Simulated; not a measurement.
**The antisite Si_C (site 1) in SiC (P6_3mc) at charge 0**

Wanted: the geometry of Si_C (site 1) at charge 0 in SiC (P6_3mc), and the states that it brings. We take a cell of 108 host atoms with 1 C taken out and 1 Si put in.

Method: plane-wave PAW DFT, r2SCAN; relaxation and single points of a defect supercell.

**1. Set-up**

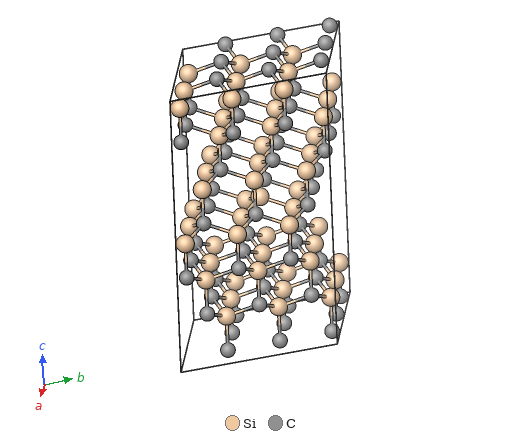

The starting structure, seen slightly off an axis (silicon light orange, carbon grey). Bonds to atoms that aren't drawn are left out. Some periodic images of atoms are drawn too.

The cell holds 108 atoms: 55 Si and 53 C. Cell: a = 9.236 Å, b = 9.236 Å, c = 15.108 Å, α = 90.0°, β = 90.0°, γ = 120.0°. It derives from SiC (space group P6_3mc). Nearest the centre at fractional (0.556, 0.444, 0.542): Si59 at 0.00 Å, Si89 at 1.89 Å, Si53 at 1.89 Å, Si101 at 1.89 Å, Si51 at 1.89 Å, C23 at 3.08 Å, C47 at 3.08 Å, C11 at 3.08 Å.

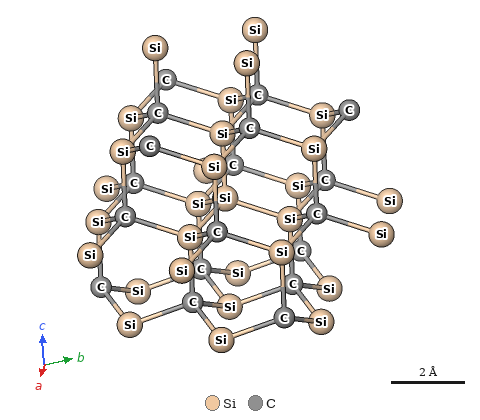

The atoms within 5 Å of the centre.

Screening for the image-charge correction: ε∞ = (7.09, 7.09, 7.35), ε0 = (10.43, 10.43, 10.95), computed on the host (DFPT, PBEsol, on the r2SCAN cell), and a cell off the functional's own equilibrium shifts the ionic part.

The cell's shortest repeat is 9.2 Å.

**2. Relaxing the atoms, r2SCAN**

Each atom starts 0.05 Å or so off its site in a random direction: a symmetric start keeps its symmetry, and would miss off-centre moves and Jahn–Teller distortions. Forces are taken at one point at (¼, ¼, ¼).

File q0.relax/input.yaml:

```yaml
crystal:
  lattice:
    - [9.23599493, 0.0, 0.0]
    - [-4.61799746, 7.99860624, 0.0]
    - [0.0, 0.0, 15.1078644]
  atoms:
    - { symbol: Si, position: [0.11111111, 0.22222222, 0.8329854] }
    - { symbol: Si, position: [0.22222222, 0.11111111, 0.3329854] }
    - { symbol: Si, position: [0.22222222, 0.11111111, 0.66650102] }
[... 1 atom line left out ...]
    - { symbol: Si, position: [0.0, 0.0, 0.49972248] }
[... 3 atom lines left out ...]
    - { symbol: C, position: [0.11111111, 0.22222222, 0.70799668] }
[... 1 atom line left out ...]
    - { symbol: C, position: [0.22222222, 0.11111111, 0.54152848] }
[... 2 atom lines left out ...]
    - { symbol: Si, position: [0.22222222, 0.44444444, 0.3329854] }
    - { symbol: Si, position: [0.22222222, 0.44444444, 0.66650102] }
[... 1 atom line left out ...]
    - { symbol: Si, position: [0.0, 0.33333333, 0.49972248] }
[... 5 atom lines left out ...]
    - { symbol: C, position: [0.22222222, 0.44444444, 0.54152848] }
[... 5 atom lines left out ...]
    - { symbol: Si, position: [0.0, 0.66666667, 0.49972248] }
[... 2 atom lines left out ...]
    - { symbol: C, position: [0.0, 0.66666667, 0.37436694] }
[... 4 atom lines left out ...]
    - { symbol: Si, position: [0.44444444, 0.22222222, 0.8329854] }
    - { symbol: Si, position: [0.55555556, 0.11111111, 0.3329854] }
    - { symbol: Si, position: [0.55555556, 0.11111111, 0.66650102] }
[... 1 atom line left out ...]
    - { symbol: Si, position: [0.33333333, 0.0, 0.49972248] }
[... 2 atom lines left out ...]
    - { symbol: C, position: [0.33333333, 0.0, 0.37436694] }
    - { symbol: C, position: [0.44444444, 0.22222222, 0.70799668] }
[... 1 atom line left out ...]
    - { symbol: C, position: [0.55555556, 0.11111111, 0.54152848] }
[... 1 atom line left out ...]
    - { symbol: Si, position: [0.44444444, 0.55555556, 0.8329854] }
    - { symbol: Si, position: [0.55555556, 0.44444444, 0.3329854] }
    - { symbol: Si, position: [0.55555556, 0.44444444, 0.66650102] }
[... 1 atom line left out ...]
    - { symbol: Si, position: [0.33333333, 0.33333333, 0.49972248] }
[... 2 atom lines left out ...]
    - { symbol: C, position: [0.33333333, 0.33333333, 0.37436694] }
    - { symbol: C, position: [0.44444444, 0.55555556, 0.70799668] }
[... 1 atom line left out ...]
    - { symbol: Si, position: [0.55555556, 0.44444444, 0.54152848] }
[... 2 atom lines left out ...]
    - { symbol: Si, position: [0.55555556, 0.77777778, 0.3329854] }
    - { symbol: Si, position: [0.55555556, 0.77777778, 0.66650102] }
[... 1 atom line left out ...]
    - { symbol: Si, position: [0.33333333, 0.66666667, 0.49972248] }
[... 2 atom lines left out ...]
    - { symbol: C, position: [0.33333333, 0.66666667, 0.37436694] }
[... 2 atom lines left out ...]
    - { symbol: C, position: [0.55555556, 0.77777778, 0.54152848] }
[... 5 atom lines left out ...]
    - { symbol: Si, position: [0.66666667, 0.0, 0.49972248] }
[... 3 atom lines left out ...]
    - { symbol: C, position: [0.77777778, 0.22222222, 0.70799668] }
[... 3 atom lines left out ...]
    - { symbol: Si, position: [0.77777778, 0.55555556, 0.8329854] }
    - { symbol: Si, position: [0.88888889, 0.44444444, 0.3329854] }
    - { symbol: Si, position: [0.88888889, 0.44444444, 0.66650102] }
[... 1 atom line left out ...]
    - { symbol: Si, position: [0.66666667, 0.33333333, 0.49972248] }
[... 2 atom lines left out ...]
    - { symbol: C, position: [0.66666667, 0.33333333, 0.37436694] }
    - { symbol: C, position: [0.77777778, 0.55555556, 0.70799668] }
[... 1 atom line left out ...]
    - { symbol: C, position: [0.88888889, 0.44444444, 0.54152848] }
[... 2 atom lines left out ...]
    - { symbol: Si, position: [0.88888889, 0.77777778, 0.3329854] }
    - { symbol: Si, position: [0.88888889, 0.77777778, 0.66650102] }
[... 1 atom line left out ...]
    - { symbol: Si, position: [0.66666667, 0.66666667, 0.49972248] }
[... 2 atom lines left out ...]
    - { symbol: C, position: [0.66666667, 0.66666667, 0.37436694] }
    - { symbol: C, position: [0.77777778, 0.88888889, 0.70799668] }
[... 1 atom line left out ...]
    - { symbol: C, position: [0.88888889, 0.77777778, 0.54152848] }
    - { symbol: C, position: [0.77777778, 0.88888889, 0.04152848] }
  host:
    repeats: [3, 3, 1]
    atoms:
      - { symbol: Si, position: [0.33333333, 0.66666667, 0.8329854] }
      - { symbol: Si, position: [0.66666667, 0.33333333, 0.3329854] }
      # ... 10 more atoms of the perfect host
basis:
  ecutwfc: 500
  xc_grid: 2
hamiltonian:
  xc: r2scan
  pseudopotentials: { kind: paw, paw: { folder: soft_1 } }
kpoints:
  mp_grid: { grid: [1, 1, 1], shift: [0.25, 0.25, 0.25] }
scf:
  occupations: { method: fixed }
  max_iter: 100
output:
  forces: true
  charged_corrections:
    epsilon: [7.09, 7.09, 7.35]
    static_epsilon: [10.43, 10.43, 10.95]
    defect_position: [0.555556, 0.444444, 0.541528]
relax:
  f_tol: 0.02
  max_steps: 80
  random_displacement: { amplitude: 0.05, seed: 5895 }
checkpoint:
  write: "../q0.relax.run"
  compress: false
  write_wavefunctions: true
  write_every: 100000
```

Started as:

```
$ dft run input.yaml --threads 8 --pin off --max-ram 15073MiB --backend cpu --events-out ev --progress --plain --runs-dir out
```

Numbers of over 12 decimals in the logs are rounded to 6 here.

Output:

```text
[... repeated set-up lines and file paths are left out, and long positions are rounded to six places ...]
Engine: dft, aarch64-unknown-linux-gnu
Pseudopotentials: kind: paw
Pseudopotential: Si, paw, valence charge 4, recommended cutoff 500 eV (meta_gga), soft_1/Si.paw
Pseudopotential: C, paw, valence charge 4, recommended cutoff 500 eV (meta_gga), soft_1/C.paw
Functional definition: r2SCAN
  parameter k0 = 0.174
  parameter k1 = 0.065
  parameter a1 = 4.9479
  exchange = r2scan_x(k0 = k0, k1 = k1, a1 = a1)
  correlation = r2scan_c
Crystal: 108 atoms, lattice volume = 1116.095 Å³
Basis set: ecut = 500 eV, 28399 PW (Γ), exchange–correlation on 144×144×240 points (8 copies of the dense FFT grid, shifted against one another)
Bands: 324, of which v1, the nominal top of the filled ones, is band 216 counted from 1 (215 counted from 0)
Symmetry: 1 space group operations
k-points: 1
Non-local potential: Si, projectors of the file, l = 0: 2, l = 1: 2, l = 2: 1
Non-local potential: C, projectors of the file, l = 0: 2, l = 1: 2, l = 2: 1
PAW form: soft (Blöchl's): semilocal exchange-correlation on the pseudo side does not see the compensation charge
PAW frozen core: Si, regenerated for the run's functional (the file was generated under x = pbe(κ = 0.804, μ = 0.219515), c = pbe(β = 0.066725))
PAW frozen core: C, regenerated for the run's functional (the file was generated under x = pbe(κ = 0.804, μ = 0.219515), c = pbe(β = 0.066725))
PAW one-centre angular grid: Si, 302 points (default); XC on 160 Gauss nodes
PAW one-centre angular grid: C, 302 points (default); XC on 219 of its mesh's 2255 points in the sphere
Initial density: superposition of atomic densities (chi_scale 0.1, normalization cell, long waves kept (reshape's long-wave potential 0.27 eV rms))
Initial wavefunctions: pseudopotential atomic-orbital guess
Functional: x = r2scan, c = r2scan; τ floored in thin density (d = 2e-4 eV/Å³)
SCF iter   1: F=—  HF=-48566.701107 eV  |F-HF|=—  |Δ(HF+E_count)|=         —  Δρ=1.31e-1  dr2=2.36e2  dr2_τ=2.68e1  ethr=3.10e-3  ⟨swp⟩=6.0  Hψ=1116  notcnv=0  defer=106
preconditioner: auto → Resta (q_TF=auto, 2.329 Å⁻¹)  ε∞=3.9  [insulator: Δε(μ)=3.262 eV  Ē_g=13.585 eV  n_scr=244 (ndim 8)  ℏωp=23.1 eV  f_vac=0.000  ε∞_Penn≈3.9]
SCF iter   2: F=—  HF=-48508.056169 eV  |F-HF|=—  |Δ(HF+E_count)|=    5.86e1  Δρ=4.93e-2  dr2=2.62e1  dr2_τ=2.62e0  ethr=3.10e-3  ⟨swp⟩=3.0  Hψ=678  notcnv=0  defer=106
SCF iter   3: F=—  HF=-48509.189258 eV  |F-HF|=—  |Δ(HF+E_count)|=    1.13e0  Δρ=1.84e-2  dr2=2.60e0  dr2_τ=9.42e-2  ethr=3.10e-3  ⟨swp⟩=3.0  Hψ=433  notcnv=0  defer=104
SCF iter   4: F=—  HF=-48509.643965 eV  |F-HF|=—  |Δ(HF+E_count)|=   4.55e-1  Δρ=2.20e-3  dr2=4.30e-2  dr2_τ=4.60e-3  ethr=6.01e-4  ⟨swp⟩=3.0  Hψ=550  notcnv=0  defer=106
SCF iter   5: F=—  HF=-48509.647010 eV  |F-HF|=—  |Δ(HF+E_count)|=   3.04e-3  Δρ=4.99e-4  dr2=2.90e-3  dr2_τ=2.39e-4  ethr=9.96e-6  ⟨swp⟩=3.0  Hψ=441  notcnv=0  defer=106
SCF iter   6: F=—  HF=-48509.647209 eV  |F-HF|=—  |Δ(HF+E_count)|=   1.99e-4  Δρ=1.44e-4  dr2=3.18e-4  dr2_τ=2.98e-5  ethr=6.71e-7  ⟨swp⟩=3.0  Hψ=542  notcnv=0  defer=106
SCF iter   7: F=—  HF=-48509.647200 eV  |F-HF|=—  |Δ(HF+E_count)|=   8.16e-6  Δρ=3.38e-5  dr2=1.38e-5  dr2_τ=8.63e-7  ethr=7.36e-8  ⟨swp⟩=2.0  Hψ=403  notcnv=0  defer=106
SCF iter   8: F=-48509.647202 eV  HF=-48509.647203 eV  |F-HF|=6.34e-7  |Δ(HF+E_count)|=   2.48e-6  Δρ=8.66e-6  dr2=1.27e-6  dr2_τ=1.01e-7  ethr=2.31e-9  ⟨swp⟩=4.0  Hψ=964  notcnv=0
SCF 1 converged in 8 iterations: F = -48509.647202 eV  dr2 = 1.27e-6
  greatest PAW one-centre occupation: 0.794 electrons in one spin orbital (limit 2), on the Si atom at site 58 (counted from 0), in its partial waves of l = 0
relax step   1: F+E_penalty+E_count = -48509.64720220 eV  Δ(F+E_penalty+E_count) = +0.000e0 eV  max|allowed force component| = 1.179e1 eV/Å  Δτ_max = 0.0000 Å  (8 SCF iters, dr2 threshold 1.00e-5 eV, accepted)
[... the SCF cycles and remarks between the steps are left out from here to the last step ...]
relax step   2: F+E_penalty+E_count = -48517.18437003 eV  Δ(F+E_penalty+E_count) = -7.537e0 eV  max|allowed force component| = 2.841e0 eV/Å  Δτ_max = 0.1949 Å  (5 SCF iters, dr2 threshold 1.00e-4 eV, accepted)
relax step   3: F+E_penalty+E_count = -48519.12102347 eV  Δ(F+E_penalty+E_count) = -1.937e0 eV  max|allowed force component| = 8.344e-1 eV/Å  Δτ_max = 0.1636 Å  (6 SCF iters, dr2 threshold 1.00e-4 eV, accepted)
relax step   4: F+E_penalty+E_count = -48519.20157926 eV  Δ(F+E_penalty+E_count) = -8.056e-2 eV  max|allowed force component| = 1.535e-1 eV/Å  Δτ_max = 0.0438 Å  (4 SCF iters, dr2 threshold 4.35e-5 eV, accepted)
relax step   5: F+E_penalty+E_count = -48519.20348240 eV  Δ(F+E_penalty+E_count) = -1.903e-3 eV  max|allowed force component| = 4.458e-2 eV/Å  Δτ_max = 0.0056 Å  (4 SCF iters, dr2 threshold 1.47e-6 eV, accepted)
SCF iter   1: F=—  HF=-48519.204376 eV  |F-HF|=—  |Δ(HF+E_count)|=         —  Δρ=1.33e-4  dr2=4.05e-4  dr2_τ=2.33e-4  ethr=5.67e-7  ⟨swp⟩=4.0  Hψ=603  notcnv=0  defer=106
SCF iter   2: F=—  HF=-48519.204321 eV  |F-HF|=—  |Δ(HF+E_count)|=   5.46e-5  Δρ=7.08e-5  dr2=6.71e-5  dr2_τ=3.38e-7  ethr=9.38e-8  ⟨swp⟩=3.0  Hψ=497  notcnv=0  defer=104
SCF iter   3: F=—  HF=-48519.203857 eV  |F-HF|=—  |Δ(HF+E_count)|=   4.64e-4  Δρ=1.40e-5  dr2=1.45e-6  dr2_τ=8.14e-8  ethr=1.55e-8  ⟨swp⟩=2.0  Hψ=370  notcnv=0  defer=103
SCF iter   4: F=-48519.203857 eV  HF=-48519.203857 eV  |F-HF|=2.08e-8  |Δ(HF+E_count)|=   2.47e-7  Δρ=3.23e-6  dr2=7.96e-8  dr2_τ=6.10e-9  ethr=2.31e-11  ⟨swp⟩=5.0  Hψ=1139  notcnv=0
SCF 6 converged in 4 iterations: F = -48519.203857 eV  dr2 = 7.96e-8
relax step   6: F+E_penalty+E_count = -48519.20385680 eV  Δ(F+E_penalty+E_count) = -3.744e-4 eV  max|allowed force component| = 2.966e-3 eV/Å  Δτ_max = 0.0018 Å  (4 SCF iters, accepted)
NSCF: frozen V_eff on 1 k-points
the band table was solved once a step of the walk had ended and its energy, with any forces and stress, was formed, with the checks that follow a solve (1753 applications of the Hamiltonian). They found nothing against the state; [...]
iter 1 solved again at ethr=1.84e-11 eV; its pass at ethr=3.10e-3 eV (dr2=7.96e-8 eV) is discarded
SCF iter   1: F=—  HF=-48519.203857 eV  |F-HF|=—  |Δ(HF+E_count)|=         —  Δρ=3.23e-6  dr2=7.96e-8  dr2_τ=6.10e-9  ethr=1.84e-11  ⟨swp⟩=1.0  Hψ=900  notcnv=0
SCF iter   2: F=-48519.203857 eV  HF=-48519.203857 eV  |F-HF|=1.27e-8  |Δ(HF+E_count)|=   1.82e-8  Δρ=1.93e-6  dr2=2.69e-8  dr2_τ=6.12e-10  ethr=1.84e-11  ⟨swp⟩=3.0  Hψ=760  notcnv=0
SCF 7 converged in 2 iterations: F = -48519.203857 eV  dr2 = 2.69e-8
NSCF: frozen V_eff on 1 k-points
the band table was solved once a step of the walk had ended and its energy, with any forces and stress, was formed, with the checks that follow a solve (1055 applications of the Hamiltonian). They found nothing against the state; [...]
SCF converged after 2 iterations
Free energy (F): -48519.203857 eV
Harris-Foulkes:  -48519.203857 eV  (|F-HF|=1.27e-8)
Internal energy: -48519.203857 eV  (E = F + TS)
E sigma→0 (E₀):  -48519.203857 eV
Fermi energy:    9.707903 eV
--- Per-component energies (eV) ---
  E_band       = 1401.742664
  E_kinetic    = 7189.203443
  E_local      = -5093.371749  (includes V_loc(G=0)·N_el)
  E_nonlocal   = 2389.417550
  E_hartree    = 1742.821891
  E_xc         = -5494.557491
  E_vxc        = -6363.279022  (∫ρ·V_xc dr)
  E_paw        = -33893.848826  (= ΣΔE_a)
  E_vpaw       = -500.967044  (= ΣTr[D̂ρ^β])
  E_aug_tail   = 0.000814  (compensation charges beyond the density's cutoff)
  E_vtau       = 295.094805  (kinetic-family band-sum trace: ∫τ·v_τ [+ j·A + Jᵃ·Aᵃ] dr)
  E_ewald      = -15353.352652
  E_core_change = -5.516836  (= ΣΔE_core)
  E_smearing   = -0.000000  (= −TS)
  E_closure    = 0.000000  (closes the sum)
  Σ components = -48519.203857   (vs F -48519.203857, Δ=0.00e0)
--- Forces (eV/Å), atoms counted from 1 ---
  atom   1  Si    -0.00007867     0.00120735     0.00074184
  atom   2  Si     0.00063464    -0.00071386    -0.00115092
  [... 8 atoms left out ...]
  atom  11  C      0.00074071     0.00128334    -0.00043989
  [... 11 atoms left out ...]
  atom  23  C     -0.00073122    -0.00001497    -0.00046123
  [... 23 atoms left out ...]
  atom  47  C     -0.00081770     0.00062849    -0.00033249
  [... 3 atoms left out ...]
  atom  51  Si     0.00243119    -0.00030550    -0.00198873
  [... 1 atom left out ...]
  atom  53  Si     0.00118486    -0.00253592     0.00253535
  [... 5 atoms left out ...]
  atom  59  Si    -0.00278772     0.00127771    -0.00161795
  [... 11 atoms left out ...]
  atom  71  C      0.00005409     0.00066645     0.00010980
  [... 17 atoms left out ...]
  atom  89  Si     0.00125438    -0.00128303     0.00164241
  [... 11 atoms left out ...]
  atom 101  Si     0.00206762    -0.00026367     0.00198654
  [... 5 atoms left out ...]
  atom 107  C     -0.00066398    -0.00078439    -0.00001863
  [... 1 atom left out ...]
  max |Σ_I F_I| component: 4.60e-2 eV/Å
--- Band table (eV) ---
  k-point 0: bands = ["-6.4012", "-6.1255", "-5.9331", "-5.8863", [... 316 left out ...] "18.1639", "18.2105", "18.2246", "18.2451"]
--- Relaxed structure (6 steps of the walk, 6 accepted, 0 SCFs on fresh bases) ---
  F+E_penalty+E_count = -48519.20385680 eV   max|allowed force component| = 2.966e-3 eV/Å
  atoms:
    - { symbol: Si, position: [0.111623, 0.221936, 0.833055] }
    - { symbol: Si, position: [0.220390, 0.110062, 0.330682] }
    [... 8 atoms left out ...]
    - { symbol: C, position: [0.217422, 0.106312, 0.541651] }
    [... 11 atoms left out ...]
    - { symbol: C, position: [0.217129, 0.445100, 0.541706] }
    [... 23 atoms left out ...]
    - { symbol: C, position: [0.554492, 0.105961, 0.541611] }
    [... 3 atoms left out ...]
    - { symbol: Si, position: [0.555579, 0.444463, 0.684975] }
    [... 1 atom left out ...]
    - { symbol: Si, position: [0.305309, 0.319934, 0.493574] }
    [... 5 atoms left out ...]
    - { symbol: Si, position: [0.555336, 0.444900, 0.543153] }
    [... 11 atoms left out ...]
    - { symbol: C, position: [0.555038, 0.783015, 0.541738] }
    [... 17 atoms left out ...]
    - { symbol: Si, position: [0.680095, 0.320040, 0.493460] }
    [... 11 atoms left out ...]
    - { symbol: Si, position: [0.680266, 0.694902, 0.493570] }
    [... 5 atoms left out ...]
    - { symbol: C, position: [0.893895, 0.782796, 0.541653] }
    [... 1 atom left out ...]
```

Run time: 1.7 min. Hardware: 8 threads of Arm Neoverse V1, shared host; peak memory 3 GiB; 13 min of CPU time.

Step by step:

```csv
step,energy less that of the first step (eV),largest force component (eV/Å)
1,0.0000,11.7879
2,-7.5372,2.8412
3,-9.4738,0.8344
4,-9.5544,0.1535
5,-9.5563,0.0446
6,-9.5567,0.0030
```

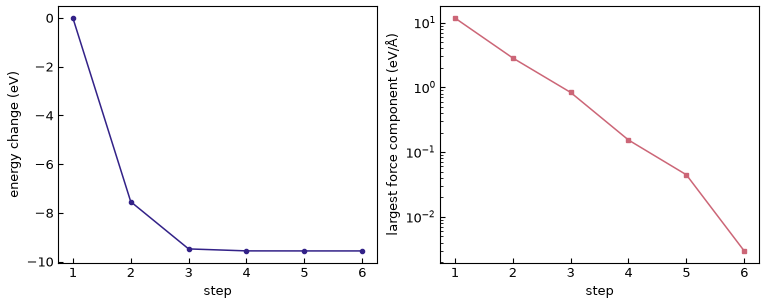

Energy and largest force along the relaxation.

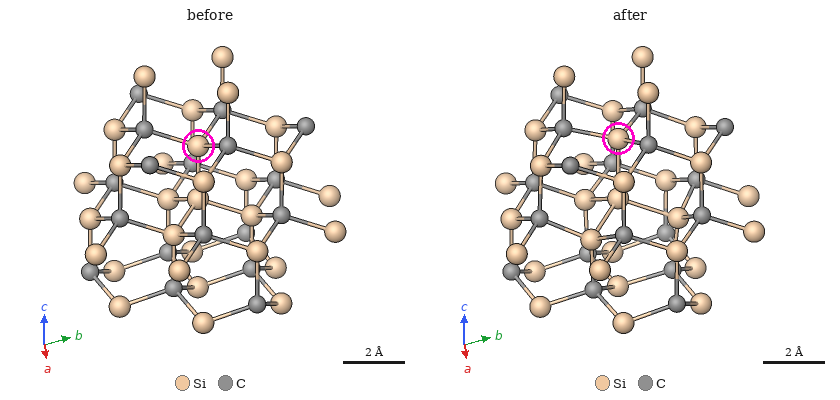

Before and after: the atoms that start within 5 Å of the centre. Si51, which moves most, is ringed if it is among them.

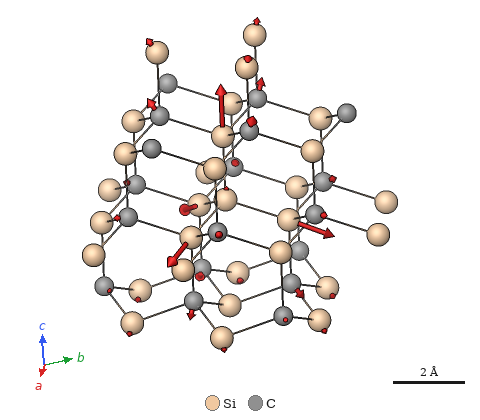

Displacements in the relaxation from the typed sites near the centre, exaggerated; the longest in the cell stands for 0.28 Å.

The atoms that moved most (Å, from the sites as typed, ahead of the random displacement):

```csv
atom,dx,dy,dz,length
Si51,0.001,-0.001,0.280,0.280
Si101,-0.004,0.225,-0.092,0.243
Si53,-0.196,-0.108,-0.092,0.242
Si89,0.186,-0.107,-0.094,0.234
C45,0.002,-0.048,0.077,0.090
C93,0.042,0.022,0.076,0.090
C57,-0.035,0.020,0.077,0.086
C104,-0.007,0.047,-0.065,0.081
```

The largest force component ends at 0.0030 eV/Å, within the tolerance of 0.02 eV/Å. The energy fell by 9.56 eV, counted from the randomly displaced start.

Neighbours of Si59 at the end:

```
 atom  distance (Å)
 Si89         2.133
Si101         2.135
 Si53         2.136
 Si51         2.143
 C107         3.124
  C11         3.124
  C71         3.124
  C23         3.125
  C95         3.126
  C47         3.127
  C57         3.142
  C93         3.149
  C45         3.151
 Si50         3.165
  C92         3.182
```

(Part 1 of 2 ends here.)

[Logs are printed without paths, hosts, clocks, repeated set-up lines and the standing remarks that a program may print on its own settings, such as how far it seeks lower states.]

[Hosts, paths, dates, database ids (printed as entryN), source tags and the programs' standing remarks are cut or masked in the printed files.]

[A defect's name tells the site on which it was built; relaxed atoms can leave that site.]

[For some hosts the program warned that the k-mesh of the response run may be too coarse for force constants and the static dielectric constant; such warnings are not shown here.]
